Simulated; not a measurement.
## Cost against accuracy in the optics of C

Settings are changed, step by step, from a base run on C.

Calculated with an electronic-structure code; DFT, PBE, plane-wave PAW, default files, scalar-relativistic, independent-particle optical response without local fields.

## Step 1: The structure

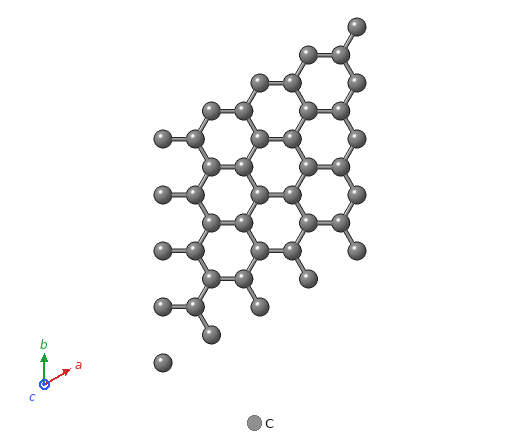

The cell as given, from above (carbon grey). 4×4×1 cells are drawn. Bonds to atoms that aren't drawn are left out. Some periodic images of atoms are drawn too.

The cell holds 2 atoms: 2 C. Its edges and angles: a = 2.470 Å, b = 2.470 Å, c = 23.868 Å, α = 90.0°, β = 90.0°, γ = 60.0°. It derives from C. One layer cut from layered C. Vacuum lies along c. The height across the vacuum is the one that the program set for its solve, not the one typed.

## Step 2: Relaxation

The structure was built or cut out here, so it is relaxed before any spectrum is computed.

This step: DFT, PBE, plane-wave PAW, default files, scalar-relativistic, relaxation.

input.yaml

```yaml
crystal:
  lattice:
    - [2.47, 0.0, 0.0]
    - [1.235, 2.13908275, 0.0]
    - [0.0, 0.0, 16.03395]
  atoms:
    - { symbol: C, position: [0.0, 0.0, 0.49894131] }
    - { symbol: C, position: [0.66666667, 0.66666667, 0.50105869] }
  periodic: [true, true, false]
kpoints:
  mp_grid: { grid: [12, 12, 1] }
scf:
  occupations: { method: fermi_dirac, width: 0.05 }
hamiltonian:
  xc: pbe
  pseudopotentials: { kind: paw }
output:
  forces: true
  stress: true
relax:
  f_tol: 0.02
  max_steps: 50
  cell: {}
```

Run with:

```bash
dft run input.yaml --threads 4 --pin off --max-ram 8192MiB --backend cpu --events-out ev --progress --plain --runs-dir out
```

Numbers of over 12 decimals in the logs are rounded to 6 here.

Log:

```text
[...]
--- Relaxed structure (4 steps of the walk, 4 accepted, 1 SCFs on fresh bases) ---
  F+E_penalty+E_count = -501.88001051 eV   max|allowed force component| = 5.058e-5 eV/Å   (the final SCF, on the basis selected at the relaxed cell)
  cell:  # Å, volume = 125.7636 Å³
    - [2.466636, 0.0, 0]
    - [1.233318, 2.136169, 0]
    - [0, 0, 23.867900]
  atoms:
    - { symbol: C, position: [-5.887047529665824e-17, -1.5034270262995767e-17, 0.335889] }
    - { symbol: C, position: [0.666667, 0.666667, 0.335889] }
[key lines of the parts left out:]
SCF converged after 4 iterations
Free energy (F): -501.880011 eV
Fermi energy:    -4.246901 eV
P = ½ c Tr σ = -0.0022 N/m
```

The job ended after 2.3 s (4 threads of Arm Neoverse V1, shared host; peak memory 0.34 GiB; 6.8 s of CPU time).

With the open boundary the program solves in a cell lengthened to 23.9 Å along the normal; volumes below are of that cell.

Relaxation path:

| step | energy less that of the first step (eV) | largest force component (eV/Å) | volume (Å³) |
| --- | --- | --- | --- |
| 1 | 0.0000 | 0.5703 | 126.11 |
| 2 | -0.0088 | 0.1855 | 126.03 |
| 3 | -0.0101 | 0.0093 | 125.57 |
| 4 | -0.0101 | 0.0000 | 125.76 |
| 5* | -0.0099 | 0.0001 | 125.76 |

Relaxation steps marked * repeat the geometry before them on a plane-wave basis chosen anew for their cell, so energy and pressure can jump there.

The run keeps the 12 symmetry operations that it works with, so distortions that break them were not tested.

| cell as run | before | after | change |
| --- | --- | --- | --- |
| a (Å) | 2.470 | 2.467 | -0.1 % |
| b (Å) | 2.470 | 2.467 | -0.1 % |

The atoms that moved most (Å, along periodic axes as changes of fractional coordinates times the final cell, across vacuum about the mean position):

| atom | dx | dy | dz | length |
| --- | --- | --- | --- | --- |
| C1 | 0.000 | 0.000 | 0.017 | 0.017 |
| C2 | 0.000 | 0.000 | -0.017 | 0.017 |

The relaxed structure:

```xyz
2
Lattice="2.4666 0.0000 0.0000 1.2333 2.1362 0.0000 0.0000 0.0000 23.8679" Properties=species:S:1:pos:R:3
C     0.0000    0.0000    8.0170
C     2.4666    1.4241    8.0170
```

The relaxation ends with a largest force component of 5.1e-5 eV/Å.

## Step 3: Spectrum

The spectrum is a sum over vertical transitions between filled and empty bands at the fixed density, so many empty bands are needed.

This step: DFT, PBE, plane-wave PAW, default files, scalar-relativistic, independent-particle optical response without local fields.

input.yaml

```yaml
crystal:
  lattice:
    - [2.4666357225, 0.0, 0.0]
    - [1.2333178612, 2.1361691975, 0.0]
    - [0.0, 0.0, 15.0]
  atoms:
    - { symbol: C, position: [0.0, 0.0, 0.5000001005] }
    - { symbol: C, position: [0.6666666667, 0.6666666667, 0.4999998995] }
kpoints:
  mp_grid: { grid: [16, 16, 1] }
scf:
  occupations: { method: fermi_dirac, width: 0.1 }
hamiltonian:
  xc: pbe
  pseudopotentials: { kind: paw }
output:
  optics:
    e_range: [0, 10]
    de: 0.05
    sigma: 0.05
    drude_damping: 0.03
    nscf_kmesh: { grid: [30, 30, 1] }
    bands: { spectra_wanted_up_to: 10 }
```

Log:

```text
[...]
Crystal: 2 atoms, lattice volume = 79.037 Å³
Basis set: ecut = 420 eV, 1485 PW (Γ)
Bands: 8, of which v1, the nominal top of the filled ones, is band 4 counted from 1 (3 counted from 0)
[...]
k-points: 30 of 256
[...]
SCF 1 converged in 7 iterations: F = -501.886421 eV  dr2 = 2.15e-12
[...]
SCF converged after 7 iterations
Free energy (F): -501.886421 eV
[...]
Fermi energy:    -1.735433 eV
[...]
(head of the table of spectra)
# intraband_term = drude
# n_periodic_directions = 2
# eps1_interband_at_0(xx yy zz xy xz yz) = 20.382797 20.382797 1.342856 -0.000000 0.000000 -0.000000
# eps1_interband_at_0_completed(xx yy zz) = 20.399457 20.399457 1.394824
# k_sum = mesh_cells
# eps2_relative_error = 0.0016
# drude_weight_relative_error = 0.0013
# eps1_interband_at_0_relative_error = 0.0037
# f_sum_interband_n_eff(xx yy zz) = 6.184920 6.184920 3.987575
# f_sum_interband_n_eff_momentum_only(xx yy zz) = 6.988158 6.988158 5.204462
# fermi_ev = -1.731935
# fermi_mp_grid = 30 30 1
# fermi_mp_shift = 0 0 0
# occupation_method = fermi_dirac
# smearing_width_ev = 1e-1
# drude_damping_ev = 3e-2
# drude_plasma_energy_squared_ev2(xx yy zz xy xz yz) = 0.533666 0.533666 0.000000 -0.000000 0.000000 0.000000
# drude_plasma_energy_ev(xx yy zz) = 0.730524 0.730524 0.000000
# f_sum_intraband_n_eff(xx yy zz) = 0.030591 0.030591 0.000000
# f_sum_n_eff(xx yy zz) = 6.215510 6.215510 3.987575 of n_electrons = 8.000000
```

It took 8.8 s on 4 threads; peak memory 0.88 GiB.

Numbers from this step:

| Quantity | Value |
| --- | --- |
| strongest absorbance peak | 4.042 eV |
| peak absorbance | 13.88 % |
| bands summed | 17 |
| spectra valid up to | 15.88 eV |
| program's estimate of the k-sum error in Im epsilon | 0.16 % |
| electrons in the f-sum | 6.216 |

The absorbance of the free sheet, E ∥ x or y has structure finer than the step of the table below, so its rows give means over 0.5 eV, whole bins alone (the curve runs from 0.3 to 10 eV). Peaks (eV: height): 4.05: 13.8.

Absorbance of the free sheet, E ∥ x or y against photon energy; means over each step:

| photon energy (eV) | absorbance of the free sheet, E ∥ x or y (%) |
| --- | --- |
| 1.0 | 2.35 |
| 1.5 | 2.56 |
| 2.0 | 2.86 |
| 2.5 | 3.33 |
| 3.0 | 4.12 |
| 3.5 | 5.70 |
| 4.0 | 9.84 |
| 4.5 | 5.33 |
| 5.0 | 3.12 |
| 5.5 | 2.07 |
| 6.0 | 1.46 |
| 6.5 | 1.06 |
| 7.0 | 0.794 |
| 7.5 | 0.605 |
| 8.0 | 0.468 |
| 8.5 | 0.367 |
| 9.0 | 0.291 |
| 9.5 | 0.233 |

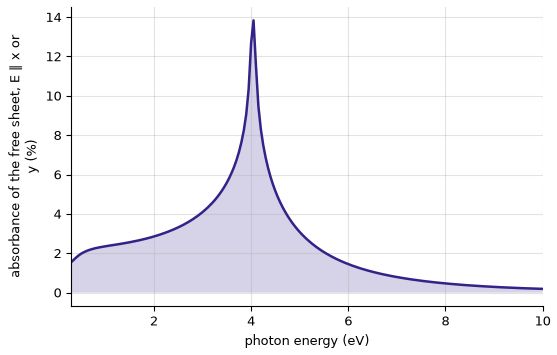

Absorbance of the free sheet, E ∥ x or y, plotted against photon energy.

## Step 4: Line width, 0.03 eV

The broadening is typed; it stands in for lifetimes and for the finite mesh, and it sets peak heights.

input.yaml: that of step 3 with these lines changed.

```diff
@@ -19,3 +19,3 @@
     de: 0.05
-    sigma: 0.05
+    sigma: 0.03
     drude_damping: 0.03
```

Log:

```text
[...]
Crystal: 2 atoms, lattice volume = 79.037 Å³
Basis set: ecut = 420 eV, 1485 PW (Γ)
Bands: 8, of which v1, the nominal top of the filled ones, is band 4 counted from 1 (3 counted from 0)
[...]
k-points: 30 of 256
[...]
SCF 1 converged in 7 iterations: F = -501.886421 eV  dr2 = 2.15e-12
[...]
SCF converged after 7 iterations
Free energy (F): -501.886421 eV
[...]
Fermi energy:    -1.735433 eV
[...]
(head of the table of spectra)
# intraband_term = drude
# n_periodic_directions = 2
[...]
# eps1_interband_at_0_completed(xx yy zz) = 22.869078 22.869078 1.394823
# k_sum = mesh_cells
# eps2_relative_error = 0.0025
# drude_weight_relative_error = 0.0013
# eps1_interband_at_0_relative_error = 0.0037
# f_sum_interband_n_eff(xx yy zz) = 6.184920 6.184920 3.987575
# f_sum_interband_n_eff_momentum_only(xx yy zz) = 6.988158 6.988158 5.204462
# fermi_ev = -1.731935
# fermi_mp_grid = 30 30 1
# fermi_mp_shift = 0 0 0
# occupation_method = fermi_dirac
# smearing_width_ev = 1e-1
# drude_damping_ev = 3e-2
[...]
# drude_plasma_energy_ev(xx yy zz) = 0.730524 0.730524 0.000000
# f_sum_intraband_n_eff(xx yy zz) = 0.030591 0.030591 0.000000
# f_sum_n_eff(xx yy zz) = 6.215510 6.215510 3.987575 of n_electrons = 8.000000
```

It took 9.1 s on 4 threads; peak memory 0.85 GiB.

This step gave:

| Quantity | Value |
| --- | --- |
| strongest absorbance peak | 4.044 eV |
| peak absorbance | 14.94 % |
| spectra valid up to | 15.94 eV |
| program's estimate of the k-sum error in Im epsilon | 0.25 % |

The absorbance of the free sheet has structure finer than the step of the table below, so its rows give means over 0.5 eV, whole bins alone (the curve runs from 0.3 to 10 eV). Peaks (eV: height): base run 4.05: 13.8; line width, 0.03 eV 4.05: 14.9.

The runs together. The absorbance of the free sheet by photon energy; means over each step:

| photon energy (eV) | base run (%) | line width, 0.03 eV (%) |
| --- | --- | --- |
| 1.0 | 2.35 | 2.35 |
| 1.5 | 2.56 | 2.56 |
| 2.0 | 2.86 | 2.86 |
| 2.5 | 3.33 | 3.33 |
| 3.0 | 4.12 | 4.12 |
| 3.5 | 5.70 | 5.69 |
| 4.0 | 9.84 | 9.85 |
| 4.5 | 5.33 | 5.32 |
| 5.0 | 3.12 | 3.12 |
| 5.5 | 2.07 | 2.07 |
| 6.0 | 1.46 | 1.46 |
| 6.5 | 1.06 | 1.06 |
| 7.0 | 0.794 | 0.793 |
| 7.5 | 0.605 | 0.604 |
| 8.0 | 0.468 | 0.468 |
| 8.5 | 0.367 | 0.367 |
| 9.0 | 0.291 | 0.291 |
| 9.5 | 0.233 | 0.233 |

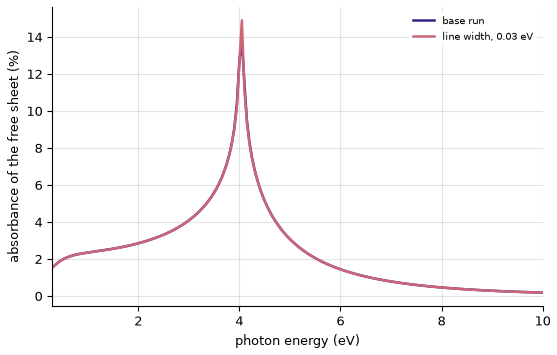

Absorbance of the free sheet, plotted against photon energy.

The strongest peak stays at 4.04 eV, at about the same cost.

## Step 5: Outcome

```
strongest absorbance peak : 4.04 eV
peak absorbance           : 13.9 %
```

What this shows: In the base run the highest peak of the absorbance, the carriers’ rise at the lowest energies apart, is 13.9 % of normally incident light, at 4.04 eV (E ∥ x, up to 10 eV). The carriers' damping of 0.03 eV is typed, not computed; it shapes the response at the lowest energies. In the base run the cell is 15.0 Å high, and the in-plane polarisability is (ε − 1) times that height over 4π; a run in another cell uses its own height. The bands touch at points that the ground state's mesh misses, so this is a semimetal, and its carriers come from the smearing. The Fermi-Dirac width of 0.1 eV acts as an electron temperature of 1200 K in the carriers' term.

[Logs are printed without paths, hosts, clocks, repeated set-up lines and the standing remarks that a program may print on its own settings, such as how far it seeks lower states.]

[Hosts, paths, dates, database ids (printed as entryN), source tags and the programs' standing remarks are cut or masked in the printed files.]
